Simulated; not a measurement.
## The substitutional impurity Br_O in Al2O3 (R-3c) at charge +1

Aim: the structure, spin and electronic states of Br_O in Al2O3 (R-3c) with charge +1. The model is a cell of 80 host atoms with 1 O taken out and 1 Br put in.

Main program and level: unnamed code; plane-wave PAW DFT, PBEsol; relaxation and single points of a defect supercell at fixed charge in a uniform background.

## 1. The starting structure

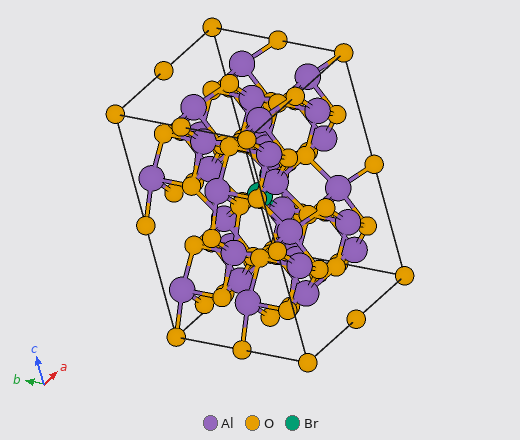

Start, viewed slightly off an axis; aluminium purple, oxygen orange, bromine teal. Bonds to atoms that aren't drawn are left out. Some periodic images of atoms are drawn too.

The cell holds 80 atoms: 32 Al, 47 O and 1 Br. Its edges and angles: a = 10.280 Å, b = 10.280 Å, c = 10.280 Å, α = 55.3°, β = 55.3°, γ = 55.3°. It derives from Al2O3 (space group R-3c). Nearest the centre at fractional (0.625, 0.278, 0.472): Br49 at 0.00 Å, Al41 at 1.86 Å, Al2 at 1.86 Å, Al54 at 1.97 Å, Al53 at 1.97 Å, O16 at 2.53 Å, O80 at 2.53 Å, O58 at 2.62 Å. The cell carries charge +1.

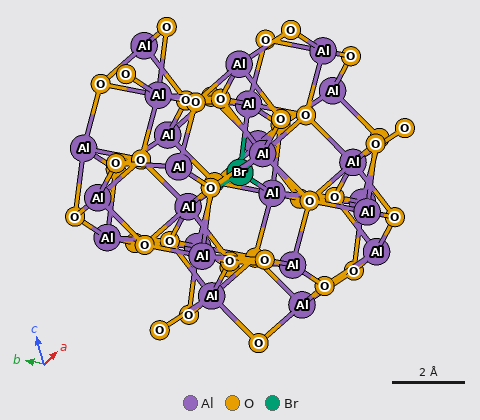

The atoms within 5 Å of the centre.

The host's dielectric constants go in as inputs: (3.30, 3.30, 3.26) for the electrons alone, (9.72, 9.72, 11.81) with the ions, computed on the host (DFPT, PBEsol).

The cell's shortest repeat is 9.5 Å.

## 2. Relaxation, PBEsol

Random displacements of about 0.05 Å break the site symmetry at the start, so that the relaxation can reach a distorted minimum if there is one. Forces are taken at one point at (¼, ¼, ¼). The cell holds 1 electron fewer than the neutral one, with a uniform background that keeps it neutral on the whole.

qp1.relax/input.yaml reads:

```yaml
crystal:
  lattice:
    - [4.77386743, 2.75619364, 8.67653806]
    - [-4.77386743, 2.75619364, 8.67653806]
    - [0.0, -5.51238729, 8.67653806]
  atoms:
    - { symbol: Al, position: [0.32396044, 0.32396044, 0.32396044] }
    - { symbol: Al, position: [0.42603956, 0.42603956, 0.42603956] }
    - { symbol: Al, position: [0.07396044, 0.07396044, 0.07396044] }
    - { symbol: Al, position: [0.17603956, 0.17603956, 0.17603956] }
    - { symbol: O, position: [0.22207012, 0.02792988, 0.375] }
    - { symbol: O, position: [0.47207012, 0.125, 0.27792988] }
    - { symbol: O, position: [0.02792988, 0.375, 0.22207012] }
    - { symbol: O, position: [0.375, 0.22207012, 0.02792988] }
    - { symbol: O, position: [0.125, 0.27792988, 0.47207012] }
    - { symbol: O, position: [0.27792988, 0.47207012, 0.125] }
    - { symbol: Al, position: [0.32396044, 0.32396044, 0.82396044] }
    - { symbol: Al, position: [0.42603956, 0.42603956, 0.92603956] }
    - { symbol: Al, position: [0.07396044, 0.07396044, 0.57396044] }
    - { symbol: Al, position: [0.17603956, 0.17603956, 0.67603956] }
    - { symbol: O, position: [0.22207012, 0.02792988, 0.875] }
    - { symbol: O, position: [0.47207012, 0.125, 0.77792988] }
    - { symbol: O, position: [0.02792988, 0.375, 0.72207012] }
    - { symbol: O, position: [0.375, 0.22207012, 0.52792988] }
    - { symbol: O, position: [0.125, 0.27792988, 0.97207012] }
    - { symbol: O, position: [0.27792988, 0.47207012, 0.625] }
    - { symbol: Al, position: [0.32396044, 0.82396044, 0.32396044] }
    - { symbol: Al, position: [0.42603956, 0.92603956, 0.42603956] }
    - { symbol: Al, position: [0.07396044, 0.57396044, 0.07396044] }
    - { symbol: Al, position: [0.17603956, 0.67603956, 0.17603956] }
    - { symbol: O, position: [0.22207012, 0.52792988, 0.375] }
    - { symbol: O, position: [0.47207012, 0.625, 0.27792988] }
    - { symbol: O, position: [0.02792988, 0.875, 0.22207012] }
    - { symbol: O, position: [0.375, 0.72207012, 0.02792988] }
    - { symbol: O, position: [0.125, 0.77792988, 0.47207012] }
    - { symbol: O, position: [0.27792988, 0.97207012, 0.125] }
    - { symbol: Al, position: [0.32396044, 0.82396044, 0.82396044] }
    - { symbol: Al, position: [0.42603956, 0.92603956, 0.92603956] }
    - { symbol: Al, position: [0.07396044, 0.57396044, 0.57396044] }
    - { symbol: Al, position: [0.17603956, 0.67603956, 0.67603956] }
    - { symbol: O, position: [0.22207012, 0.52792988, 0.875] }
    - { symbol: O, position: [0.47207012, 0.625, 0.77792988] }
    - { symbol: O, position: [0.02792988, 0.875, 0.72207012] }
    - { symbol: O, position: [0.375, 0.72207012, 0.52792988] }
    - { symbol: O, position: [0.125, 0.77792988, 0.97207012] }
    - { symbol: O, position: [0.27792988, 0.97207012, 0.625] }
    - { symbol: Al, position: [0.82396044, 0.32396044, 0.32396044] }
    - { symbol: Al, position: [0.92603956, 0.42603956, 0.42603956] }
    - { symbol: Al, position: [0.57396044, 0.07396044, 0.07396044] }
    - { symbol: Al, position: [0.67603956, 0.17603956, 0.17603956] }
    - { symbol: O, position: [0.72207012, 0.02792988, 0.375] }
    - { symbol: O, position: [0.97207012, 0.125, 0.27792988] }
    - { symbol: O, position: [0.52792988, 0.375, 0.22207012] }
    - { symbol: O, position: [0.875, 0.22207012, 0.02792988] }
    - { symbol: Br, position: [0.625, 0.27792988, 0.47207012] }
    - { symbol: O, position: [0.77792988, 0.47207012, 0.125] }
    - { symbol: Al, position: [0.82396044, 0.32396044, 0.82396044] }
    - { symbol: Al, position: [0.92603956, 0.42603956, 0.92603956] }
    - { symbol: Al, position: [0.57396044, 0.07396044, 0.57396044] }
    - { symbol: Al, position: [0.67603956, 0.17603956, 0.67603956] }
    - { symbol: O, position: [0.72207012, 0.02792988, 0.875] }
    - { symbol: O, position: [0.97207012, 0.125, 0.77792988] }
    - { symbol: O, position: [0.52792988, 0.375, 0.72207012] }
    - { symbol: O, position: [0.875, 0.22207012, 0.52792988] }
    - { symbol: O, position: [0.625, 0.27792988, 0.97207012] }
    - { symbol: O, position: [0.77792988, 0.47207012, 0.625] }
    - { symbol: Al, position: [0.82396044, 0.82396044, 0.32396044] }
    - { symbol: Al, position: [0.92603956, 0.92603956, 0.42603956] }
    - { symbol: Al, position: [0.57396044, 0.57396044, 0.07396044] }
    - { symbol: Al, position: [0.67603956, 0.67603956, 0.17603956] }
    - { symbol: O, position: [0.72207012, 0.52792988, 0.375] }
    - { symbol: O, position: [0.97207012, 0.625, 0.27792988] }
    - { symbol: O, position: [0.52792988, 0.875, 0.22207012] }
    - { symbol: O, position: [0.875, 0.72207012, 0.02792988] }
    - { symbol: O, position: [0.625, 0.77792988, 0.47207012] }
    - { symbol: O, position: [0.77792988, 0.97207012, 0.125] }
    - { symbol: Al, position: [0.82396044, 0.82396044, 0.82396044] }
    - { symbol: Al, position: [0.92603956, 0.92603956, 0.92603956] }
    - { symbol: Al, position: [0.57396044, 0.57396044, 0.57396044] }
    - { symbol: Al, position: [0.67603956, 0.67603956, 0.67603956] }
    - { symbol: O, position: [0.72207012, 0.52792988, 0.875] }
    - { symbol: O, position: [0.97207012, 0.625, 0.77792988] }
    - { symbol: O, position: [0.52792988, 0.875, 0.72207012] }
    - { symbol: O, position: [0.875, 0.72207012, 0.52792988] }
    - { symbol: O, position: [0.625, 0.77792988, 0.97207012] }
    - { symbol: O, position: [0.77792988, 0.97207012, 0.625] }
  host:
    repeats: [2, 2, 2]
    atoms:
      - { symbol: Al, position: [0.64792089, 0.64792089, 0.64792089] }
      - { symbol: Al, position: [0.85207911, 0.85207911, 0.85207911] }
      # ... 8 more atoms of the perfect host
total_charge: 1
basis:
  ecutwfc: 420
  xc_grid: 2
hamiltonian:
  xc: pbesol
kpoints:
  mp_grid: { grid: [1, 1, 1], shift: [0.25, 0.25, 0.25] }
scf:
  occupations: { method: fixed }
  max_iter: 100
output:
  forces: true
  charged_corrections:
    epsilon: [3.3, 3.3, 3.26]
    static_epsilon: [9.72, 9.72, 11.81]
    defect_position: [0.625, 0.278073, 0.471927]
relax:
  f_tol: 0.02
  max_steps: 80
  random_displacement: { amplitude: 0.05, seed: 6537 }
checkpoint:
  write: "../qp1.relax.run"
  compress: false
  write_wavefunctions: true
  write_every: 100000
```

Started as:

```console
$ dft run input.yaml --threads 8 --pin off --max-ram 22609MiB --backend cpu --events-out ev --progress --plain --runs-dir out
```

Numbers of over 12 decimals in the logs are rounded to 6 here.

What it wrote:

```text
[... repeated set-up lines and file paths are left out, and long positions are rounded to six places ...]
Engine: dft, aarch64-unknown-linux-gnu
Pseudopotentials: kind: paw
Pseudopotential: Al, paw, valence charge 3, recommended cutoff 420 eV (normal), Al.paw
Pseudopotential: O, paw, valence charge 6, recommended cutoff 420 eV (normal), O.paw
Pseudopotential: Br, paw, valence charge 7, recommended cutoff 420 eV (normal), Br.paw
Functional definition: PBEsol
  exchange = pbesol_x
  correlation = pbesol_c
Crystal: 80 atoms, lattice volume = 684.980 Å³
Basis set: ecut = 420 eV, 13367 PW (Γ), exchange–correlation on 144×144×144 points (8 copies of the dense FFT grid, shifted against one another)
Bands: 272, of which v1, the nominal top of the filled ones, is band 192 counted from 1 (191 counted from 0)
Symmetry: 1 space group operations
k-points: 1
Non-local potential: Al, projectors of the file, l = 0: 2, l = 1: 2, l = 2: 1
Non-local potential: O, projectors of the file, l = 0: 2, l = 1: 2, l = 2: 1
Non-local potential: Br, projectors of the file, l = 0: 2, l = 1: 2, l = 2: 2
PAW form: soft (Blöchl's): semilocal exchange-correlation on the pseudo side does not see the compensation charge
PAW frozen core: Al, regenerated for the run's functional, and the local potential with it (the file was generated under x = pbe(κ = 0.804, μ = 0.219515), c = pbe(β = 0.066725))
PAW frozen core: O, regenerated for the run's functional, and the local potential with it (the file was generated under x = pbe(κ = 0.804, μ = 0.219515), c = pbe(β = 0.066725))
PAW frozen core: Br, regenerated for the run's functional, and the local potential with it (the file was generated under x = pbe(κ = 0.804, μ = 0.219515), c = pbe(β = 0.066725))
PAW one-centre angular grid: Al, 110 points (default); XC on 64 Gauss nodes
PAW one-centre angular grid: O, 110 points (default); XC on 64 Gauss nodes
PAW one-centre angular grid: Br, 110 points (default); XC on 64 Gauss nodes
Initial density: superposition of atomic densities (neutral atoms scaled as one to the charged cell's electrons: chi_scale 0, normalization atom), corrected by the library's trained network
Initial wavefunctions: pseudopotential atomic-orbital guess
Functional: x = pbesol(κ = 0.804, μ = 0.123457), c = pbesol(β = 0.046)
SCF iter   1: F=—  HF=-46001.085568 eV  |F-HF|=—  |Δ(HF+E_count)|=         —  Δρ=1.06e-2  dr2=7.15e-1  ethr=1.77e-3  ⟨swp⟩=6.0  Hψ=897  notcnv=0  defer=78
preconditioner: auto → Resta (q_TF=auto, 2.477 Å⁻¹)  ε∞=3.6  [insulator: Δε(μ)=6.160 eV  Ē_g=17.345 eV  n_scr=174 (ndim 8)  ℏωp=27.8 eV  f_vac=0.000  ε∞_Penn≈3.6]
SCF iter   2: F=—  HF=-46000.887924 eV  |F-HF|=—  |Δ(HF+E_count)|=   1.98e-1  Δρ=2.62e-3  dr2=7.54e-2  ethr=1.86e-4  ⟨swp⟩=3.0  Hψ=427  notcnv=0  defer=78
SCF iter   3: F=—  HF=-46000.869320 eV  |F-HF|=—  |Δ(HF+E_count)|=   1.86e-2  Δρ=1.43e-3  dr2=1.89e-2  ethr=1.96e-5  ⟨swp⟩=4.0  Hψ=396  notcnv=0  defer=78
SCF iter   4: F=—  HF=-46000.863085 eV  |F-HF|=—  |Δ(HF+E_count)|=   6.23e-3  Δρ=3.34e-4  dr2=5.39e-4  ethr=4.92e-6  ⟨swp⟩=4.0  Hψ=396  notcnv=0  defer=78
SCF iter   5: F=—  HF=-46000.863539 eV  |F-HF|=—  |Δ(HF+E_count)|=   4.54e-4  Δρ=1.86e-4  dr2=1.77e-4  ethr=1.40e-7  ⟨swp⟩=3.0  Hψ=473  notcnv=0  defer=78
SCF iter   6: F=-46000.863495 eV  HF=-46000.863496 eV  |F-HF|=2.52e-7  |Δ(HF+E_count)|=   4.35e-5  Δρ=3.49e-5  dr2=5.28e-6  ethr=2.60e-9  ⟨swp⟩=3.0  Hψ=1024  notcnv=0
SCF 1 converged in 6 iterations: F = -46000.863495 eV  dr2 = 5.28e-6
  greatest PAW one-centre occupation: 0.938 electrons in one spin orbital (limit 2), on the Br atom at site 48 (counted from 0), in its partial waves of l = 0
relax step   1: F+E_penalty+E_count = -46000.86349539 eV  Δ(F+E_penalty+E_count) = +0.000e0 eV  max|allowed force component| = 1.548e1 eV/Å  Δτ_max = 0.0000 Å  (6 SCF iters, dr2 threshold 1.00e-5 eV, accepted)
[... the SCF cycles and remarks between the steps are left out from here to the last step ...]
relax step   2: F+E_penalty+E_count = -46007.90084315 eV  Δ(F+E_penalty+E_count) = -7.037e0 eV  max|allowed force component| = 5.420e0 eV/Å  Δτ_max = 0.1948 Å  (6 SCF iters, dr2 threshold 1.00e-4 eV, accepted)
relax step   3: F+E_penalty+E_count = -46010.80185733 eV  Δ(F+E_penalty+E_count) = -2.901e0 eV  max|allowed force component| = 1.307e0 eV/Å  Δτ_max = 0.2000 Å  (6 SCF iters, dr2 threshold 1.00e-4 eV, accepted)
relax step   4: F+E_penalty+E_count = -46010.95726512 eV  Δ(F+E_penalty+E_count) = -1.554e-1 eV  max|allowed force component| = 5.070e-1 eV/Å  Δτ_max = 0.0643 Å  (5 SCF iters, dr2 threshold 1.00e-4 eV, accepted)
relax step   5: F+E_penalty+E_count = -46010.99116459 eV  Δ(F+E_penalty+E_count) = -3.390e-2 eV  max|allowed force component| = 2.942e-2 eV/Å  Δτ_max = 0.0260 Å  (5 SCF iters, dr2 threshold 1.61e-5 eV, accepted)
SCF iter   1: F=—  HF=-46010.991108 eV  |F-HF|=—  |Δ(HF+E_count)|=         —  Δρ=1.45e-4  dr2=2.07e-4  ethr=4.91e-7  ⟨swp⟩=4.0  Hψ=531  notcnv=0  defer=78
SCF iter   2: F=—  HF=-46010.991048 eV  |F-HF|=—  |Δ(HF+E_count)|=   5.97e-5  Δρ=7.49e-5  dr2=5.44e-5  ethr=5.40e-8  ⟨swp⟩=2.0  Hψ=413  notcnv=0  defer=78
SCF iter   3: F=—  HF=-46010.991536 eV  |F-HF|=—  |Δ(HF+E_count)|=   4.88e-4  Δρ=2.32e-5  dr2=2.86e-6  ethr=1.42e-8  ⟨swp⟩=2.0  Hψ=340  notcnv=0  defer=76
SCF iter   4: F=—  HF=-46010.991535 eV  |F-HF|=—  |Δ(HF+E_count)|=   7.63e-7  Δρ=7.88e-6  dr2=3.69e-7  ethr=7.44e-10  ⟨swp⟩=4.0  Hψ=549  notcnv=0  defer=76
SCF iter   5: F=-46010.991535 eV  HF=-46010.991535 eV  |F-HF|=7.31e-9  |Δ(HF+E_count)|=   7.97e-8  Δρ=1.69e-6  dr2=1.94e-8  ethr=2.60e-11  ⟨swp⟩=4.0  Hψ=804  notcnv=0
SCF 6 converged in 5 iterations: F = -46010.991535 eV  dr2 = 1.94e-8
relax step   6: F+E_penalty+E_count = -46010.99153490 eV  Δ(F+E_penalty+E_count) = -3.703e-4 eV  max|allowed force component| = 1.682e-3 eV/Å  Δτ_max = 0.0014 Å  (5 SCF iters, accepted)
NSCF: frozen V_eff on 1 k-points
the band table was solved once a step of the walk had ended and its energy, with any forces and stress, was formed, with the checks that follow a solve (1442 applications of the Hamiltonian). They found nothing against the state; [...]
SCF converged after 5 iterations
Free energy (F): -46010.991535 eV
Harris-Foulkes:  -46010.991535 eV  (|F-HF|=7.31e-9)
Internal energy: -46010.991535 eV  (E = F + TS)
E sigma→0 (E₀):  -46010.991535 eV
Fermi energy:    8.028087 eV
--- Per-component energies (eV) ---
  E_band       = 555.358883
  E_kinetic    = 9397.896618
  E_local      = -15582.859040  (includes V_loc(G=0)·N_el)
  E_nonlocal   = 2639.524030
  E_hartree    = 5746.984596
  E_xc         = -5035.744221
  E_vxc        = -5551.237895  (∫ρ·V_xc dr)
  E_paw        = -23946.625207  (= ΣΔE_a)
  E_vpaw       = -1842.053822  (= ΣTr[D̂ρ^β])
  E_aug_tail   = 0.118711  (compensation charges beyond the density's cutoff)
  E_ewald      = -19232.650272
  E_core_change = 2.363251  (= ΣΔE_core)
  E_smearing   = -0.000000  (= −TS)
  E_closure    = 0.000000  (closes the sum)
  E_deformation_potential = 18.838902  (in the stress; not in F)
  Σ components = -46010.991535   (vs F -46010.991535, Δ=0.00e0)
--- Forces (eV/Å), atoms counted from 1 ---
  atom   1  Al    -0.00001595     0.00020188     0.00048529
  atom   2  Al    -0.00034074     0.00114167     0.00156621
  [... 13 atoms left out ...]
  atom  16  O     -0.00073993    -0.00098238    -0.00075710
  [... 1 atom left out ...]
  atom  18  O     -0.00035267    -0.00134218    -0.00132935
  [... 22 atoms left out ...]
  atom  41  Al    -0.00046002     0.00042040    -0.00099810
  [... 7 atoms left out ...]
  atom  49  Br     0.00012898    -0.00066408     0.00049398
  [... 3 atoms left out ...]
  atom  53  Al     0.00168163    -0.00004890     0.00025363
  atom  54  Al    -0.00034736    -0.00086294     0.00022703
  [... 3 atoms left out ...]
  atom  58  O      0.00113639     0.00037617     0.00064609
  [... 6 atoms left out ...]
  atom  65  O      0.00067659    -0.00108299     0.00019141
  [... 14 atoms left out ...]
  atom  80  O      0.00113160     0.00021498     0.00000866
  max |Σ_I F_I| component: 3.91e-6 eV/Å
--- Charged-cell corrections in eV (Makov–Payne, q = +1.000 e, ε = [9.720, 9.720, 11.810]) ---
  F (periodic)     = -46010.991535  (uncorrected; the corrections below are reported, never added to it)
  E_corr1          = +0.227441  (monopole, q²α_M/2ε̄L, of the cell on which ε is isotropic)
  F Makov-Payne    = -46010.764094  (F + E_corr1; no measured alignment; for a localised charge, not one spread in a band: unchecked)
  no potential alignment in this run, which stands beside a crystal: run the host's input off dft write-host-input, and read the two finished runs by dft place-levels (neither reads a slab, a wire or a sheet, whose cell leaves a vacuum)
--- Band table (eV) ---
  k-point 0: bands = ["-11.3229", "-10.8074", "-10.4464", "-10.3612", [... 264 left out ...] "20.7018", "20.7494", "20.8275", "20.8298"]
--- Relaxed structure (6 steps of the walk, 6 accepted, 0 SCFs on fresh bases) ---
  F+E_penalty+E_count = -46010.99153490 eV   max|allowed force component| = 1.682e-3 eV/Å
  atoms:
    - { symbol: Al, position: [0.320545, 0.320528, 0.320936] }
    - { symbol: Al, position: [0.381326, 0.460187, 0.414833] }
    [... 13 atoms left out ...]
    - { symbol: O, position: [0.471456, 0.121735, 0.778942] }
    [... 1 atom left out ...]
    - { symbol: O, position: [0.367493, 0.224335, 0.527178] }
    [... 22 atoms left out ...]
    - { symbol: Al, position: [0.867176, 0.335501, 0.290132] }
    [... 7 atoms left out ...]
    - { symbol: Br, position: [0.624256, 0.297198, 0.453120] }
    [... 3 atoms left out ...]
    - { symbol: Al, position: [0.561158, 0.057767, 0.584987] }
    - { symbol: Al, position: [0.687333, 0.165341, 0.692563] }
    [... 3 atoms left out ...]
    - { symbol: O, position: [0.881005, 0.223152, 0.526005] }
    [... 6 atoms left out ...]
    - { symbol: O, position: [0.732235, 0.531307, 0.367422] }
    [... 14 atoms left out ...]
    - { symbol: O, position: [0.777053, 0.971388, 0.628595] }
```

Run time: 42 s. Hardware: 8 threads of Arm Neoverse V2, shared host; peak memory 1.4 GiB.

Relaxation path:

| step | energy less that of the first step (eV) | largest force component (eV/Å) |
| --- | --- | --- |
| 1 | 0.0000 | 15.4843 |
| 2 | -7.0373 | 5.4199 |
| 3 | -9.9384 | 1.3071 |
| 4 | -10.0938 | 0.5070 |
| 5 | -10.1277 | 0.0294 |
| 6 | -10.1280 | 0.0017 |

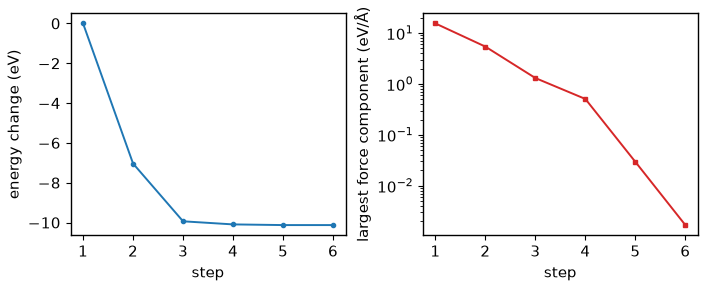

Energy and largest force along the relaxation.

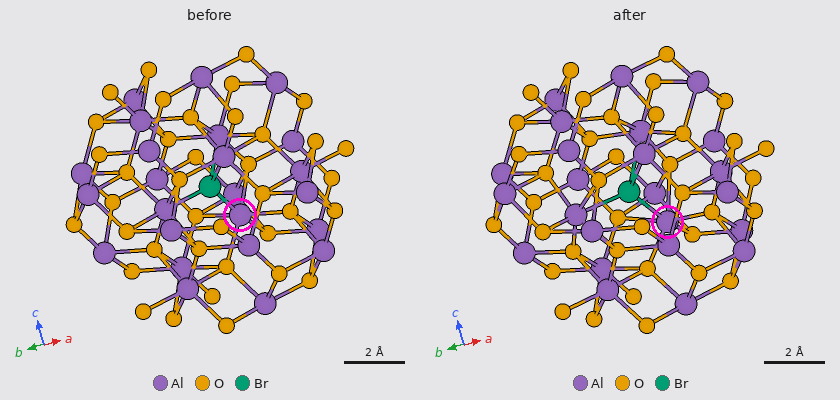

Before and after: the atoms that start within 5 Å of the centre. Al41, which moves most, is ringed if it is among them.

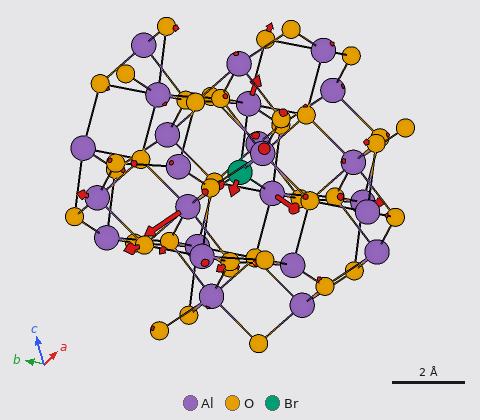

Displacements in the relaxation from the typed sites near the centre, exaggerated, the mean shift taken out; the longest in the cell stands for 0.41 Å.

The atoms that moved most (Å, from the sites as typed, ahead of the random displacement, the mean shift of all atoms taken out):

| atom | dx | dy | dz | length |
| --- | --- | --- | --- | --- |
| Al41 | 0.158 | 0.336 | 0.185 | 0.415 |
| Al2 | -0.370 | 0.031 | -0.185 | 0.415 |
| Al53 | 0.023 | -0.143 | -0.152 | 0.210 |
| Al54 | 0.112 | -0.091 | 0.152 | 0.210 |
| O25 | -0.143 | -0.060 | -0.095 | 0.182 |
| O7 | 0.124 | 0.094 | 0.095 | 0.182 |
| Br49 | -0.089 | 0.154 | 0.000 | 0.177 |
| Al4 | 0.111 | 0.051 | 0.015 | 0.123 |

The largest force component ends at 0.0017 eV/Å, within the tolerance of 0.02 eV/Å. The energy fell by 10.13 eV, counted from the randomly displaced start.

Neighbours of Br49 at the end:

| atom | distance (Å) |
| --- | --- |
| Al41 | 2.193 |
| Al2 | 2.193 |
| Al53 | 2.310 |
| Al54 | 2.310 |
| O80 | 2.703 |
| O16 | 2.703 |
| O47 | 2.704 |
| O65 | 2.704 |
| O18 | 2.724 |
| O58 | 2.724 |

(Continued in part 2 of 2.)

[Logs are printed without paths, hosts, clocks, repeated set-up lines and the standing remarks that a program may print on its own settings, such as how far it seeks lower states.]

[Hosts, paths, dates, database ids (printed as entryN), source tags and the programs' standing remarks are cut or masked in the printed files.]

[A defect's name tells the site on which it was built; relaxed atoms can leave that site.]

[For some hosts the program warned that the k-mesh of the response run may be too coarse for force constants and the static dielectric constant; such warnings are not shown here.]
